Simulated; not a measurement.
# C₄H₇Al: one molecule under many settings, part 2 of 2

Gaussian basis; the settings change from run to run.

### Step 8. r2SCANh/6-31G*

Options: charge -1, multiplicity 2, high accuracy.

in.yaml reads:

```yaml
crystal:
  periodic: [false, false, false]
  atoms:
    - {symbol: C, position_ang: [-1.330867, -0.497592, 0.886417]}
    - {symbol: C, position_ang: [-0.065300, -0.024797, 0.249353]}
    - {symbol: C, position_ang: [1.036233, 0.441579, 0.888878]}
    - {symbol: Al, position_ang: [1.831514, 0.692573, -0.822348]}
    - {symbol: C, position_ang: [0.067227, -0.042089, -1.273130]}
    - {symbol: H, position_ang: [-2.179778, 0.089843, 0.521375]}
    - {symbol: H, position_ang: [-1.295136, -0.429695, 1.974803]}
    - {symbol: H, position_ang: [-1.531221, -1.535725, 0.601403]}
    - {symbol: H, position_ang: [1.086827, 0.508843, 1.970178]}
    - {symbol: H, position_ang: [3.167498, 1.213034, -1.508044]}
    - {symbol: H, position_ang: [-0.023793, -1.050681, -1.688122]}
    - {symbol: H, position_ang: [-0.686305, 0.579508, -1.766563]}
basis:
  gaussian: {orbitals: "6-31G*"}
total_charge: -1
magnetization: {spin_polarized: true, initial_magnetization: 1}
hamiltonian: {xc: {name: r2SCANh}}
accuracy: high
```

On the command line:

```console
$ dft run in.yaml --threads 4 --pin off --events-out ev --progress --plain --max-ram 10444MiB
```

Log:

```text
Functional definition: r2SCANh
  name "r2SCANh"
  cite "Bursch, Neugebauer, Ehlert & Grimme, J. Chem. Phys. 156, 134105 (2022) doi:10.1063/5.0086040"
  cite "Furness, Kaplan, Ning, Perdew & Sun, J. Phys. Chem. Lett. 11, 8208 (2020) doi:10.1021/acs.jpclett.0c02405"
  cite "Furness, Kaplan, Ning, Perdew & Sun, J. Phys. Chem. Lett. 11, 9248 (2020) doi:10.1021/acs.jpclett.0c03077"
  parent r2scan
  parameter a = 0.1
  parameter k0 = 0.174
  parameter k1 = 0.065
  parameter a1 = 4.9479
  exchange = (1 - a)*r2scan_x(k0 = k0, k1 = k1, a1 = a1) + a*exact_x
  correlation = r2scan_c
2225 factors; integrals over basis functions are off by at most 3.5e-9 eV
mean field evaluation 1: about -10848.6277 eV, gradient 2.9e1 eV
mean field evaluation 2: about -10843.9858 eV, gradient 3.9e1 eV
mean field evaluation 4: about -10853.0780 eV, gradient 2.3e0 eV
mean field evaluation 8: about -10853.1822 eV, gradient 2.8e-1 eV
mean field evaluation 16: about -10853.1833 eV, gradient 2.8e-3 eV
mean field evaluation 32: about -10853.1833 eV, gradient 9.4e-8 eV
mean field -10853.18327666 eV, -398.8471288653 hartree, gradient 9.4e-8 eV, S^2 0.775747; 0 other end points of the search recorded, 0 dependent functions left out
reference -10853.18328064 eV, -398.8471290116 hartree; 23, 22 occupied and 70, 71 virtual orbitals, 2225 factors
Total energy: -10853.18328064 eV, -398.8471290116 hartree
```

Wall time 8.5 s (4 threads of AMD EPYC 7B13, shared host); peak memory 0.76 GiB.

⟨S²⟩ 0.776.

### Step 9. BHLYP/6-31G*

Changes to in.yaml since step 8:

```diff
@@ -17,5 +17,3 @@
   gaussian: {orbitals: "6-31G*"}
-total_charge: -1
-magnetization: {spin_polarized: true, initial_magnetization: 1}
-hamiltonian: {xc: {name: r2SCANh}}
-accuracy: high
+hamiltonian: {xc: {name: BHLYP}}
+output: {forces: true}
```

The command is unchanged.

Log:

```text
Functional definition: BHLYP
  name "BHLYP"
  cite "Becke, J. Chem. Phys. 98, 1372 (1993) doi:10.1063/1.464304"
  cite "Becke, Phys. Rev. A 38, 3098 (1988) doi:10.1103/PhysRevA.38.3098"
  cite "Lee, Yang & Parr, Phys. Rev. B 37, 785 (1988) doi:10.1103/PhysRevB.37.785"
  parameter a = 0.5
  exchange = (1 - a)*b88_x + a*exact_x
  correlation = lyp_c
965 factors; integrals over basis functions are off by at most 7.0e-4 eV
mean field evaluation 1: about -10848.2830 eV, gradient 4.8e1 eV
mean field evaluation 2: about -10848.8605 eV, gradient 4.4e1 eV
mean field evaluation 4: about -10854.1061 eV, gradient 2.3e0 eV
mean field evaluation 8: about -10854.6642 eV, gradient 2.2e-1 eV
mean field evaluation 16: about -10854.6645 eV, gradient 1.2e-4 eV
mean field -10854.66449984 eV, -398.9015628133 hartree, gradient 2.8e-5 eV, S^2 0.000000; 0 other end points of the search recorded, 0 dependent functions left out
the calculation of the forces begins
reference -10854.66467107 eV, -398.9015691059 hartree; 22, 22 occupied and 71, 71 virtual orbitals, 965 factors
Total energy: -10854.66467107 eV, -398.9015691059 hartree
Atom 0 at    -1.330867    -0.497592     0.886417 Å, force    -0.246693    -0.099544     0.070791 eV/Å
Atom 1 at    -0.065300    -0.024797     0.249353 Å, force     0.142773     0.069412     0.203248 eV/Å
Atom 2 at     1.036233     0.441579     0.888878 Å, force    -0.146268    -0.059556    -0.012810 eV/Å
Atom 3 at     1.831514     0.692573    -0.822348 Å, force     0.220627     0.085767    -0.049768 eV/Å
Atom 4 at     0.067227    -0.042089    -1.273130 Å, force    -0.096971    -0.050585    -0.188586 eV/Å
Atom 5 at    -2.179778     0.089843     0.521375 Å, force     0.127454    -0.089538     0.088131 eV/Å
Atom 6 at    -1.295136    -0.429695     1.974803 Å, force    -0.031401    -0.022003    -0.173913 eV/Å
Atom 7 at    -1.531221    -1.535725     0.601403 Å, force     0.025137     0.159815     0.076994 eV/Å
Atom 8 at     1.086827     0.508843     1.970178 Å, force    -0.018785    -0.014693    -0.230325 eV/Å
Atom 9 at     3.167498     1.213034    -1.508044 Å, force    -0.090697    -0.035289     0.053173 eV/Å
Atom 10 at    -0.023793    -1.050681    -1.688122 Å, force     0.001000     0.166992     0.073432 eV/Å
Atom 11 at    -0.686305     0.579508    -1.766563 Å, force     0.113825    -0.110778     0.089632 eV/Å
Dipole moment:    -0.136687    -0.054881     0.002116 e Å
```

Wall time 1.4 s (4 threads of AMD EPYC 7B13, shared host).

Largest force 0.275 eV/Å, dipole 0.71 D.

### Step 10. wB97M-V/cc-pVTZ-DK

Options: high accuracy.

Changes to in.yaml since step 9:

```diff
@@ -16,4 +16,5 @@
 basis:
-  gaussian: {orbitals: "6-31G*"}
-hamiltonian: {xc: {name: BHLYP}}
+  gaussian: {orbitals: cc-pVTZ-DK}
+hamiltonian: {xc: {name: wB97M-V}}
+accuracy: high
 output: {forces: true}
```

Launched as before.

Log:

```text
Functional definition: wB97M-V
  name "wB97M-V"
  cite "Mardirossian & Head-Gordon, J. Chem. Phys. 144, 214110 (2016) doi:10.1063/1.4952647"
  cite "Becke, J. Chem. Phys. 107, 8554 (1997) doi:10.1063/1.475007"
  cite "Vydrov & Van Voorhis, J. Chem. Phys. 133, 244103 (2010) doi:10.1063/1.3521275"
  # Of w^i u^j: cxij and so on, Table III.
  parameter omega = 0.3/bohr
  parameter cx = 0.15
  parameter cx01 = 1.007
  parameter cx10 = 0.259
  parameter css00 = 0.443
  parameter css04 = -1.437
  parameter css10 = -4.535
  parameter css20 = -3.390
  parameter css43 = 4.278
  parameter cos00 = 1.000
  parameter cos10 = 1.358
  parameter cos20 = 2.924
  parameter cos21 = -8.812
  parameter cos60 = -1.390
  parameter cos61 = 9.142
  parameter b = 6.0
  parameter c = 0.01
  gx(w, u) = 1 - cx + cx01*u + cx10*w
  gss(w, u) = css00 + css04*u^4 + css10*w + css20*w^2 + css43*w^4*u^3
  gos(w, u) = cos00 + cos10*w + (cos20 + cos21*u)*w^2 + (cos60 + cos61*u)*w^6
  exchange = spin_sum(e_x_unif_sr(omega)*gx(b97_w, b97_u_x)) + cx*exact_x_sr(omega) + exact_x_lr(omega)
  correlation = spin_sum(e_c_pw_mod_same_spin*gss(b97_w, b97_u_same))
      + integral(e_c_pw_mod_opposite_spin*gos(b97_w_opposite, b97_u_opposite)) + vv10(b, c)
4502 factors; integrals over basis functions are off by at most 3.4e-9 eV
558 factors; integrals over basis functions are off by at most 2.2e-9 eV
mean field evaluation 1: about -10863.2194 eV, gradient 5.4e1 eV
mean field evaluation 2: about -10865.5280 eV, gradient 4.4e1 eV
mean field evaluation 4: about -10870.2823 eV, gradient 2.4e0 eV
mean field evaluation 8: about -10870.3851 eV, gradient 2.0e-1 eV
mean field evaluation 16: about -10870.3852 eV, gradient 1.2e-4 eV
mean field -10870.38522346 eV, -399.4792887505 hartree, gradient 4.7e-8 eV, S^2 0.000000; 0 other end points of the search recorded, 0 dependent functions left out
the calculation of the forces begins
reference -10870.38522937 eV, -399.4792889677 hartree; 22, 22 occupied and 230, 230 virtual orbitals, 4502 factors
Total energy: -10870.38522937 eV, -399.4792889677 hartree
Relativity: scalar
Atom 0 at    -1.330867    -0.497592     0.886417 Å, force    -0.229417    -0.091011     0.094684 eV/Å
Atom 1 at    -0.065300    -0.024797     0.249353 Å, force     0.188733     0.086344     0.159307 eV/Å
Atom 2 at     1.036233     0.441579     0.888878 Å, force    -0.096001    -0.037078     0.069841 eV/Å
Atom 3 at     1.831514     0.692573    -0.822348 Å, force     0.188118     0.070022    -0.130603 eV/Å
Atom 4 at     0.067227    -0.042089    -1.273130 Å, force    -0.065271    -0.039336    -0.248553 eV/Å
Atom 5 at    -2.179778     0.089843     0.521375 Å, force     0.080344    -0.042415     0.033678 eV/Å
Atom 6 at    -1.295136    -0.429695     1.974803 Å, force    -0.002131    -0.006120    -0.089284 eV/Å
Atom 7 at    -1.531221    -1.535725     0.601403 Å, force     0.025495     0.088864     0.028342 eV/Å
Atom 8 at     1.086827     0.508843     1.970178 Å, force    -0.033567    -0.014533    -0.087967 eV/Å
Atom 9 at     3.167498     1.213034    -1.508044 Å, force    -0.127655    -0.050167     0.062736 eV/Å
Atom 10 at    -0.023793    -1.050681    -1.688122 Å, force     0.009031     0.084271     0.049558 eV/Å
Atom 11 at    -0.686305     0.579508    -1.766563 Å, force     0.062320    -0.048842     0.058261 eV/Å
Dipole moment:    -0.124246    -0.050008     0.000045 e Å
```

Run time: 48 s. Hardware: 4 threads of AMD EPYC 7B13, shared host; peak memory 2.5 GiB.

Largest force 0.264 eV/Å, dipole 0.64 D.

### Step 11. All runs side by side

```tsv
level	charge	multiplicity	geometry	functions	energy (eV)	time
revPBE/cc-pVTZ-DK	1	2	relaxed	252	-10862.277	13 s
PBE/pcseg-2	0	3	relaxed	252	-10846.204	3 s
LC-wPBE/aug-cc-pVTZ	0	1	relaxed	395	-10854.408	12 s
PBE0-DH/def2-mTZVPP	1	2	shaken	133	-10840.525	14 s
MP2/cc-pVTZ-DK	1	2	scaled	252	-10836.872	30 s
wB97M-V/def2-SVP	-1	2	relaxed	109	-10849.098	8.5 s
r2SCANh/6-31G*	-1	2	relaxed	93	-10853.183	8.5 s
BHLYP/6-31G*	0	1	relaxed	93	-10854.665	1.4 s
wB97M-V/cc-pVTZ-DK	0	1	relaxed	252	-10870.385	48 s
```

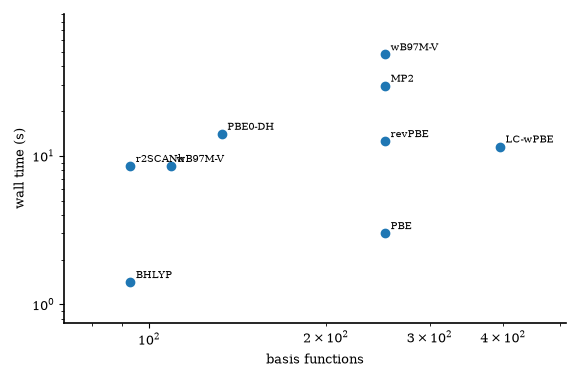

Wall time against the number of basis functions (shared host).

### Step 12. Outcome

What follows sums up all 2 parts.

| quantity | value |
| --- | --- |
| runs | 9 |
| quickest | BHLYP/6-31G*, 1.4 s |
| slowest | wB97M-V/cc-pVTZ-DK, 48 s |
| spread of total energies, same state and geometry | 16.0 eV |
| dipole, same state and geometry | 0.64 to 0.71 D |

**Reading.** Run time spans a factor of 34, from BHLYP/6-31G* to wB97M-V/cc-pVTZ-DK. The jobs differ in tasks and options as well as level. Total energies at one charge and spin differ by 16 eV between levels, so only differences within one level mean anything. Some of these runs are scalar-relativistic and others not, which shifts the totals of all-electron atoms past neon by several eV an atom and more; core potentials, where a basis has them, take the core out of the total altogether. At the PBE0-D4/def2-TZVP geometry and in the same state, the sound runs without point charges leave forces up to 0.28 eV/Å (BHLYP/6-31G*).
